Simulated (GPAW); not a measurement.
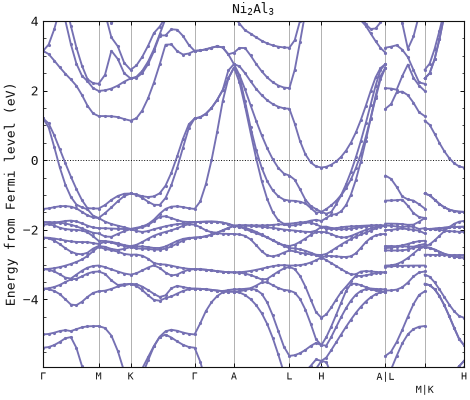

Band structure. Energies are counted from the Fermi level.

What lattice type does the k path imply?

Answer. A hexagonal (primitive) lattice: the path Γ–M–K–Γ–A–L–H–A|L–M|K–H runs through the special points of its Brillouin zone.

System: Ni2Al3, space group P-3m1 (No. 164), 5 atoms in the cell; a = 3.994 Å, c = 4.881 Å (hexagonal axes).

Method: PBEsol, PAW data sets generated in the run's folder for this functional, collinear spin, ferromagnetic start that ends with little or no moment, no spin-orbit coupling, 5×5×4 k mesh, 600 eV cutoff, Fermi-Dirac smearing of 0.05 eV (GPAW).

Does this material conduct, going by its bands?

Answer. A metal: 4 bands cross the Fermi level along this path.

Which levels at A lie nearest to the Fermi level?

Answer. At A the nearest levels lie 1.88 eV below and 2.66 eV above the Fermi level.

On which lines of the path do bands cross the Fermi level?

Answer. Bands cross the Fermi level on Γ–M, K–Γ, Γ–A, A–L, L–H, H–A and K–H, and not on M–K and L–M.

The k mesh is coarse (spacing up to 0.36 Å⁻¹), so the values aren't converged. The cell comes from a database of computed structures, and whether it is the stable form of this composition wasn't checked. Bands are joined in order of energy, so crossings between the computed points show as kinks or gaps.

The PBEsol band structure behind this (5 atoms in its input) needed 4.1 min on one thread of Arm Neoverse V2. The host was shared with other jobs.
